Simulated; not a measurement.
# Al2O3 (R-3c): the host for defect calculations, part 3 of 3

Aim: the runs on the perfect crystal Al2O3 (R-3c) that a defect calculation needs first.

Plane-wave PAW DFT, PBEsol; single point of the host's primitive cell on a dense mesh; PAW set soft_1 (the session's first sound run).

So far: The starting structure; Primitive cell on a dense mesh; Self-consistent run; Defect free supercell relaxed from its symmetric sites.

## 5. Defect free supercell relaxed from displaced atoms

This step: plane-wave PAW DFT, PBEsol; relaxation of the defect-free supercell from random displacements, a test of the host's stability; PAW set soft_1.

Input file pristine.rattled/input.yaml:

```yaml
crystal:
  lattice:
    - [4.9165044869, 2.838545189, 8.9355024222]
    - [-4.9165044869, 2.838545189, 8.9355024222]
    - [0.0, -5.677090378, 8.9355024222]
  atoms:
    - { symbol: Al, position: [0.3239765989, 0.3239765989, 0.3239765989] }
    - { symbol: Al, position: [0.4260234011, 0.4260234011, 0.4260234011] }
    - { symbol: Al, position: [0.0739765989, 0.0739765989, 0.0739765989] }
    - { symbol: Al, position: [0.1760234011, 0.1760234011, 0.1760234011] }
    - { symbol: O, position: [0.2220841528, 0.0279158472, 0.375] }
    - { symbol: O, position: [0.4720841528, 0.125, 0.2779158472] }
    - { symbol: O, position: [0.0279158472, 0.375, 0.2220841528] }
    - { symbol: O, position: [0.375, 0.2220841528, 0.0279158472] }
    - { symbol: O, position: [0.125, 0.2779158472, 0.4720841528] }
    - { symbol: O, position: [0.2779158472, 0.4720841528, 0.125] }
    - { symbol: Al, position: [0.3239765989, 0.3239765989, 0.8239765989] }
    - { symbol: Al, position: [0.4260234011, 0.4260234011, 0.9260234011] }
    - { symbol: Al, position: [0.0739765989, 0.0739765989, 0.5739765989] }
    - { symbol: Al, position: [0.1760234011, 0.1760234011, 0.6760234011] }
    - { symbol: O, position: [0.2220841528, 0.0279158472, 0.875] }
    - { symbol: O, position: [0.4720841528, 0.125, 0.7779158473] }
    - { symbol: O, position: [0.0279158472, 0.375, 0.7220841528] }
    - { symbol: O, position: [0.375, 0.2220841528, 0.5279158472] }
    - { symbol: O, position: [0.125, 0.2779158472, 0.9720841528] }
    - { symbol: O, position: [0.2779158472, 0.4720841528, 0.625] }
    - { symbol: Al, position: [0.3239765989, 0.8239765989, 0.3239765989] }
    - { symbol: Al, position: [0.4260234011, 0.9260234011, 0.4260234011] }
    - { symbol: Al, position: [0.0739765989, 0.5739765989, 0.0739765989] }
    - { symbol: Al, position: [0.1760234011, 0.6760234011, 0.1760234011] }
    - { symbol: O, position: [0.2220841528, 0.5279158472, 0.375] }
    - { symbol: O, position: [0.4720841528, 0.625, 0.2779158472] }
    - { symbol: O, position: [0.0279158472, 0.875, 0.2220841528] }
    - { symbol: O, position: [0.375, 0.7220841528, 0.0279158472] }
    - { symbol: O, position: [0.125, 0.7779158473, 0.4720841528] }
    - { symbol: O, position: [0.2779158472, 0.9720841528, 0.125] }
    - { symbol: Al, position: [0.3239765989, 0.8239765989, 0.8239765989] }
    - { symbol: Al, position: [0.4260234011, 0.9260234011, 0.9260234011] }
    - { symbol: Al, position: [0.0739765989, 0.5739765989, 0.5739765989] }
    - { symbol: Al, position: [0.1760234011, 0.6760234011, 0.6760234011] }
    - { symbol: O, position: [0.2220841528, 0.5279158472, 0.875] }
    - { symbol: O, position: [0.4720841528, 0.625, 0.7779158473] }
    - { symbol: O, position: [0.0279158472, 0.875, 0.7220841528] }
    - { symbol: O, position: [0.375, 0.7220841528, 0.5279158472] }
    - { symbol: O, position: [0.125, 0.7779158473, 0.9720841528] }
    - { symbol: O, position: [0.2779158472, 0.9720841528, 0.625] }
    - { symbol: Al, position: [0.8239765989, 0.3239765989, 0.3239765989] }
    - { symbol: Al, position: [0.9260234011, 0.4260234011, 0.4260234011] }
    - { symbol: Al, position: [0.5739765989, 0.0739765989, 0.0739765989] }
    - { symbol: Al, position: [0.6760234011, 0.1760234011, 0.1760234011] }
    - { symbol: O, position: [0.7220841528, 0.0279158472, 0.375] }
    - { symbol: O, position: [0.9720841528, 0.125, 0.2779158472] }
    - { symbol: O, position: [0.5279158472, 0.375, 0.2220841528] }
    - { symbol: O, position: [0.875, 0.2220841528, 0.0279158472] }
    - { symbol: O, position: [0.625, 0.2779158472, 0.4720841528] }
    - { symbol: O, position: [0.7779158473, 0.4720841528, 0.125] }
    - { symbol: Al, position: [0.8239765989, 0.3239765989, 0.8239765989] }
    - { symbol: Al, position: [0.9260234011, 0.4260234011, 0.9260234011] }
    - { symbol: Al, position: [0.5739765989, 0.0739765989, 0.5739765989] }
    - { symbol: Al, position: [0.6760234011, 0.1760234011, 0.6760234011] }
    - { symbol: O, position: [0.7220841528, 0.0279158472, 0.875] }
    - { symbol: O, position: [0.9720841528, 0.125, 0.7779158473] }
    - { symbol: O, position: [0.5279158472, 0.375, 0.7220841528] }
    - { symbol: O, position: [0.875, 0.2220841528, 0.5279158472] }
    - { symbol: O, position: [0.625, 0.2779158472, 0.9720841528] }
    - { symbol: O, position: [0.7779158473, 0.4720841528, 0.625] }
    - { symbol: Al, position: [0.8239765989, 0.8239765989, 0.3239765989] }
    - { symbol: Al, position: [0.9260234011, 0.9260234011, 0.4260234011] }
    - { symbol: Al, position: [0.5739765989, 0.5739765989, 0.0739765989] }
    - { symbol: Al, position: [0.6760234011, 0.6760234011, 0.1760234011] }
    - { symbol: O, position: [0.7220841528, 0.5279158472, 0.375] }
    - { symbol: O, position: [0.9720841528, 0.625, 0.2779158472] }
    - { symbol: O, position: [0.5279158472, 0.875, 0.2220841528] }
    - { symbol: O, position: [0.875, 0.7220841528, 0.0279158472] }
    - { symbol: O, position: [0.625, 0.7779158473, 0.4720841528] }
    - { symbol: O, position: [0.7779158473, 0.9720841528, 0.125] }
    - { symbol: Al, position: [0.8239765989, 0.8239765989, 0.8239765989] }
    - { symbol: Al, position: [0.9260234011, 0.9260234011, 0.9260234011] }
    - { symbol: Al, position: [0.5739765989, 0.5739765989, 0.5739765989] }
    - { symbol: Al, position: [0.6760234011, 0.6760234011, 0.6760234011] }
    - { symbol: O, position: [0.7220841528, 0.5279158472, 0.875] }
    - { symbol: O, position: [0.9720841528, 0.625, 0.7779158473] }
    - { symbol: O, position: [0.5279158472, 0.875, 0.7220841528] }
    - { symbol: O, position: [0.875, 0.7220841528, 0.5279158472] }
    - { symbol: O, position: [0.625, 0.7779158473, 0.9720841528] }
    - { symbol: O, position: [0.7779158473, 0.9720841528, 0.625] }
basis:
  ecutwfc: 420
  xc_grid: 2
hamiltonian:
  xc: pbesol
  pseudopotentials: { kind: paw, paw: { folder: soft_1 }, xc_functional: pbe }
kpoints:
  mp_grid: { grid: [1, 1, 1], shift: [0.25, 0.25, 0.25] }
scf:
  occupations: { method: fermi_dirac, width: 0.01 }
  max_iter: 80
output:
  forces: true
relax:
  f_tol: 0.01
  max_steps: 120
  random_displacement: { amplitude: 0.08, seed: 6527 }
checkpoint:
  write: "../pristine.rattled.run"
  compress: false
  write_wavefunctions: false
  write_every: 100000
```

Launch:

```console
dft run input.yaml --threads 4 --pin off --max-ram 7536MiB --backend cpu --events-out ev --progress --plain --runs-dir out
```

Numbers of over 12 decimals in the logs are rounded to 6 here.

The log of the run:

```text
[...]
Crystal: 80 atoms, lattice volume = 748.208 Å³
Basis set: ecut = 420 eV, 14663 PW (Γ), exchange–correlation on 144×144×144 points (8 copies of the dense FFT grid, shifted against one another)
Bands: 272, of which v1, the nominal top of the filled ones, is band 192 counted from 1 (191 counted from 0)
Symmetry: 1 space group operations
k-points: 1
[...]
SCF iter   1: F=—  HF=-43847.166783 eV  |F-HF|=—  |Δ(HF+E_count)|=         —  Δρ=1.06e-1  dr2=8.60e1  ethr=3.10e-3  ⟨swp⟩=6.0  Hψ=1152  notcnv=0  defer=46
[...]
SCF iter   9: F=-43823.735199 eV  HF=-43823.735199 eV  |F-HF|=4.84e-8  |Δ(HF+E_count)|=   3.10e-6  Δρ=6.69e-6  dr2=2.69e-7  ethr=6.51e-10  ⟨swp⟩=2.0  Hψ=816  notcnv=0
SCF 1 converged in 9 iterations: F = -43823.735199 eV  dr2 = 2.69e-7
[...]
relax step   1: F+E_penalty+E_count = -43823.73519919 eV  Δ(F+E_penalty+E_count) = +0.000e0 eV  max|allowed force component| = 1.598e0 eV/Å  Δτ_max = 0.0000 Å  (9 SCF iters, dr2 threshold 2.50e-6 eV, accepted)
[...]
relax step   2: F+E_penalty+E_count = -43825.90073486 eV  Δ(F+E_penalty+E_count) = -2.166e0 eV  max|allowed force component| = 9.287e-1 eV/Å  Δτ_max = 0.0754 Å  (6 SCF iters, dr2 threshold 1.00e-4 eV, accepted)
relax step   3: F+E_penalty+E_count = -43826.99285144 eV  Δ(F+E_penalty+E_count) = -1.092e0 eV  max|allowed force component| = 2.199e-2 eV/Å  Δτ_max = 0.0834 Å  (5 SCF iters, dr2 threshold 5.39e-5 eV, accepted)
relax step   4: F+E_penalty+E_count = -43826.99287358 eV  Δ(F+E_penalty+E_count) = -2.214e-5 eV  max|allowed force component| = 2.238e-2 eV/Å  Δτ_max = 0.0000 Å  (4 SCF iters, accepted)
SCF iter   1: F=—  HF=-43826.994343 eV  |F-HF|=—  |Δ(HF+E_count)|=         —  Δρ=2.82e-4  dr2=4.80e-4  ethr=2.27e-6  ⟨swp⟩=2.0  Hψ=518  notcnv=0  defer=73
[...]
SCF iter   5: F=-43826.993726 eV  HF=-43826.993726 eV  |F-HF|=2.08e-8  |Δ(HF+E_count)|=   2.82e-8  Δρ=2.74e-6  dr2=4.36e-8  ethr=2.60e-11  ⟨swp⟩=4.0  Hψ=754  notcnv=0
SCF 5 converged in 5 iterations: F = -43826.993726 eV  dr2 = 4.36e-8
relax step   5: F+E_penalty+E_count = -43826.99372586 eV  Δ(F+E_penalty+E_count) = -8.523e-4 eV  max|allowed force component| = 7.609e-4 eV/Å  Δτ_max = 0.0035 Å  (5 SCF iters, accepted)
SCF converged after 5 iterations
Free energy (F): -43826.993726 eV
[...]
Internal energy: -43826.993726 eV  (E = F + TS)
E sigma→0 (E₀):  -43826.993726 eV
Fermi energy:    9.053565 eV
[...]
--- Forces (eV/Å), atoms counted from 1 ---
  atom   1  Al    -0.00036434    -0.00010576     0.00009921
  atom   2  Al    -0.00005701     0.00071129    -0.00037567
  atom   3  Al    -0.00015569    -0.00046298    -0.00032532
  atom   4  Al     0.00023565     0.00018218    -0.00013391
  atom   5  O      0.00027696     0.00018543    -0.00023774
  atom   6  O      0.00002182    -0.00019433    -0.00003495
  atom   7  O      0.00013742    -0.00052886    -0.00024254
  atom   8  O     -0.00008990    -0.00004039    -0.00000411
  atom   9  O     -0.00057492     0.00007996    -0.00035814
  atom  10  O      0.00002347     0.00001934    -0.00019313
  atom  11  Al    -0.00006243    -0.00031991    -0.00013416
  atom  12  Al    -0.00006909    -0.00045637     0.00012957
  atom  13  Al     0.00023570     0.00018986     0.00020841
  atom  14  Al    -0.00031993    -0.00004480     0.00008973
  atom  15  O      0.00010311    -0.00020961     0.00036661
  atom  16  O      0.00008230     0.00030936     0.00001231
  atom  17  O      0.00029215    -0.00013412     0.00008207
  atom  18  O     -0.00025512    -0.00008617    -0.00010671
  atom  19  O     -0.00000075    -0.00021883     0.00016847
  atom  20  O      0.00021278     0.00008818     0.00030418
  atom  21  Al    -0.00023165    -0.00017374     0.00005059
  atom  22  Al     0.00002013    -0.00020663     0.00031544
  atom  23  Al     0.00010429    -0.00006405    -0.00021472
  atom  24  Al     0.00002782    -0.00003500     0.00020190
  atom  25  O     -0.00031398    -0.00005637    -0.00006781
  atom  26  O     -0.00021885    -0.00016990     0.00045827
  atom  27  O      0.00001031     0.00005401    -0.00002017
  atom  28  O      0.00010190     0.00020661    -0.00006915
  atom  29  O      0.00004960    -0.00019961     0.00031206
  atom  30  O      0.00024840     0.00028474     0.00015264
  atom  31  Al     0.00008032     0.00016582    -0.00067363
  atom  32  Al     0.00020905    -0.00020557    -0.00012192
  atom  33  Al     0.00026757     0.00015675    -0.00020478
  atom  34  Al    -0.00028898    -0.00023457     0.00015310
  atom  35  O      0.00026128    -0.00012192    -0.00005510
  atom  36  O      0.00006629     0.00022678    -0.00024252
  atom  37  O     -0.00000905    -0.00033305     0.00004687
  atom  38  O      0.00028237     0.00030072     0.00038603
  atom  39  O     -0.00026013     0.00011474    -0.00023319
  atom  40  O     -0.00013069     0.00032054     0.00002277
[...]
atom  69  O      0.00024730     0.00032124    -0.00006376
  atom  70  O     -0.00039273     0.00033491    -0.00003778
  atom  71  Al    -0.00008066    -0.00015793    -0.00037885
  atom  72  Al     0.00022711     0.00053008     0.00052454
  atom  73  Al    -0.00012276    -0.00025038     0.00016923
  atom  74  Al     0.00013070     0.00010911     0.00011454
  atom  75  O     -0.00031513    -0.00003165    -0.00003357
  atom  76  O      0.00038057     0.00017813    -0.00003759
  atom  77  O     -0.00044307     0.00045058     0.00005688
  atom  78  O      0.00034551     0.00002620     0.00023078
  atom  79  O      0.00020521    -0.00013495     0.00021729
  atom  80  O     -0.00010122    -0.00026380     0.00045447
  max |Σ_I F_I| component: 6.12e-6 eV/Å
--- Relaxed structure (5 steps of the walk, 5 accepted, 0 SCFs on fresh bases) ---
  F+E_penalty+E_count = -43826.99372586 eV   max|allowed force component| = 7.609e-4 eV/Å
  atoms:
    - { symbol: Al, position: [0.324461, 0.324233, 0.322949] }
    - { symbol: Al, position: [0.426662, 0.426454, 0.425188] }
    - { symbol: Al, position: [0.074454, 0.074242, 0.072949] }
    - { symbol: Al, position: [0.176661, 0.176465, 0.175183] }
    - { symbol: O, position: [0.223085, 0.027818, 0.374071] }
    - { symbol: O, position: [0.473091, 0.125343, 0.276532] }
    - { symbol: O, position: [0.028031, 0.375358, 0.221594] }
    - { symbol: O, position: [0.375556, 0.222882, 0.026534] }
    - { symbol: O, position: [0.125570, 0.277807, 0.471602] }
    - { symbol: O, position: [0.278031, 0.472880, 0.124065] }
    - { symbol: Al, position: [0.324444, 0.324242, 0.822958] }
    - { symbol: Al, position: [0.426676, 0.426460, 0.925171] }
    - { symbol: Al, position: [0.074442, 0.074234, 0.572964] }
    - { symbol: Al, position: [0.176676, 0.176454, 0.675170] }
    - { symbol: O, position: [0.223091, 0.027817, 0.874062] }
    - { symbol: O, position: [0.473088, 0.125352, 0.776537] }
    - { symbol: O, position: [0.028023, 0.375348, 0.721595] }
    - { symbol: O, position: [0.375567, 0.222874, 0.526535] }
    - { symbol: O, position: [0.125556, 0.277820, 0.971594] }
    - { symbol: O, position: [0.278018, 0.472881, 0.624071] }
    - { symbol: Al, position: [0.324449, 0.824233, 0.322951] }
    - { symbol: Al, position: [0.426658, 0.926458, 0.425180] }
    - { symbol: Al, position: [0.074456, 0.574243, 0.072952] }
    - { symbol: Al, position: [0.176665, 0.676460, 0.175184] }
    - { symbol: O, position: [0.223094, 0.527810, 0.374070] }
    - { symbol: O, position: [0.473090, 0.625343, 0.276530] }
    - { symbol: O, position: [0.028024, 0.875352, 0.221602] }
    - { symbol: O, position: [0.375554, 0.722883, 0.026542] }
    - { symbol: O, position: [0.125555, 0.777816, 0.471592] }
    - { symbol: O, position: [0.278019, 0.972884, 0.124067] }
    - { symbol: Al, position: [0.324447, 0.824239, 0.822967] }
    - { symbol: Al, position: [0.426671, 0.926462, 0.925176] }
    - { symbol: Al, position: [0.074437, 0.574243, 0.572958] }
    - { symbol: Al, position: [0.176669, 0.676457, 0.675172] }
    - { symbol: O, position: [0.223091, 0.527821, 0.874062] }
    - { symbol: O, position: [0.473092, 0.625347, 0.776542] }
    - { symbol: O, position: [0.028023, 0.875348, 0.721594] }
    - { symbol: O, position: [0.375553, 0.722877, 0.526533] }
    - { symbol: O, position: [0.125558, 0.777814, 0.971605] }
    - { symbol: O, position: [0.278026, 0.972872, 0.624074] }
    - { symbol: Al, position: [0.824443, 0.324250, 0.322957] }
    - { symbol: Al, position: [0.926681, 0.426455, 0.425176] }
    - { symbol: Al, position: [0.574440, 0.074234, 0.072963] }
    - { symbol: Al, position: [0.676674, 0.176445, 0.175173] }
    - { symbol: O, position: [0.723087, 0.027816, 0.374067] }
    - { symbol: O, position: [0.973086, 0.125361, 0.276531] }
    - { symbol: O, position: [0.528030, 0.375340, 0.221596] }
    - { symbol: O, position: [0.875564, 0.222871, 0.026532] }
    - { symbol: O, position: [0.625555, 0.277823, 0.471599] }
    - { symbol: O, position: [0.778026, 0.472882, 0.124066] }
    - { symbol: Al, position: [0.824456, 0.324230, 0.822953] }
    - { symbol: Al, position: [0.926662, 0.426459, 0.925178] }
    - { symbol: Al, position: [0.574453, 0.074239, 0.572957] }
    - { symbol: Al, position: [0.676664, 0.176469, 0.675177] }
    - { symbol: O, position: [0.723087, 0.027815, 0.874066] }
    - { symbol: O, position: [0.973087, 0.125341, 0.776535] }
    - { symbol: O, position: [0.528028, 0.375353, 0.721598] }
    - { symbol: O, position: [0.875560, 0.222888, 0.526529] }
    - { symbol: O, position: [0.625566, 0.277804, 0.971598] }
    - { symbol: O, position: [0.778029, 0.472879, 0.624065] }
    - { symbol: Al, position: [0.824439, 0.824233, 0.322971] }
    - { symbol: Al, position: [0.926667, 0.926468, 0.425166] }
    - { symbol: Al, position: [0.574444, 0.574235, 0.072966] }
    - { symbol: Al, position: [0.676676, 0.676462, 0.175166] }
    - { symbol: O, position: [0.723091, 0.527820, 0.374060] }
    - { symbol: O, position: [0.973093, 0.625348, 0.276541] }
    - { symbol: O, position: [0.528021, 0.875345, 0.221598] }
    - { symbol: O, position: [0.875562, 0.722885, 0.026534] }
    - { symbol: O, position: [0.625546, 0.777815, 0.471606] }
    - { symbol: O, position: [0.778024, 0.972868, 0.124077] }
    - { symbol: Al, position: [0.824450, 0.824245, 0.822946] }
    - { symbol: Al, position: [0.926660, 0.926452, 0.925187] }
    - { symbol: Al, position: [0.574452, 0.574242, 0.572947] }
    - { symbol: Al, position: [0.676661, 0.676453, 0.675189] }
    - { symbol: O, position: [0.723092, 0.527809, 0.874073] }
    - { symbol: O, position: [0.973082, 0.625353, 0.776534] }
    - { symbol: O, position: [0.528028, 0.875343, 0.721608] }
    - { symbol: O, position: [0.875547, 0.722883, 0.526536] }
    - { symbol: O, position: [0.625560, 0.777819, 0.971596] }
    - { symbol: O, position: [0.778024, 0.972887, 0.624057] }
```

It took 44 s on 4 threads of Arm Neoverse V1, shared host; peak memory 1.3 GiB.

Relaxation path:

| step | energy less that of the first step (eV) | largest force component (eV/Å) |
| --- | --- | --- |
| 1 | 0.0000 | 1.5980 |
| 2 | -2.1655 | 0.9287 |
| 3 | -3.2577 | 0.0220 |
| 4 | -3.2577 | 0.0224 |
| 5 | -3.2585 | 0.0008 |

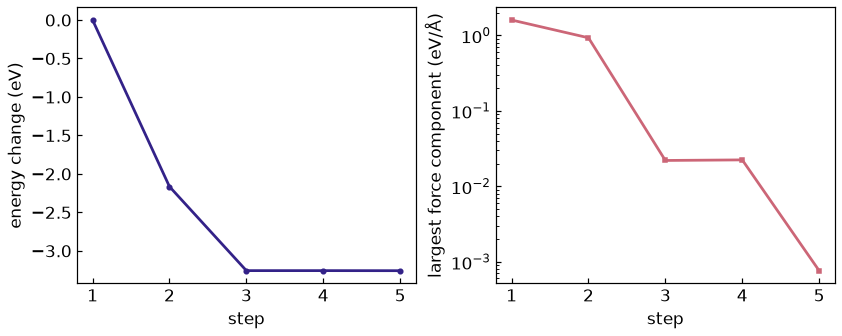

Energy and largest force along the relaxation.

The relaxation ends 41 meV an atom lower than the displaced start, with a largest force component of 7.6e-4 eV/Å.

## 6. Summary of results

| Property | Result |
| --- | --- |
| supercell relaxed in its symmetry less the displaced and relaxed one | 0.000 eV |
| energy an atom at one point at (¼, ¼, ¼) less that on the dense mesh | 0.004 eV |

Step 5: The energy fell by 3.259 eV from the randomly displaced start; the atoms end within 0.005 Å of the sites as typed, once the mean shift is taken out. The displaced cell ends within 0.01 eV of the symmetric one relaxed in its symmetry, so no lower structure shows in this supercell. All at zero temperature.

[Logs are printed without paths, hosts, clocks, repeated set-up lines and the standing remarks that a program may print on its own settings, such as how far it seeks lower states.]

[Hosts, paths, dates, database ids (printed as entryN), source tags and the programs' standing remarks are cut or masked in the printed files.]

[Runs of the host that timed out are not shown.]

[For some hosts the program warned that the k-mesh of the response run may be too coarse for force constants and the static dielectric constant; such warnings are not always shown.]
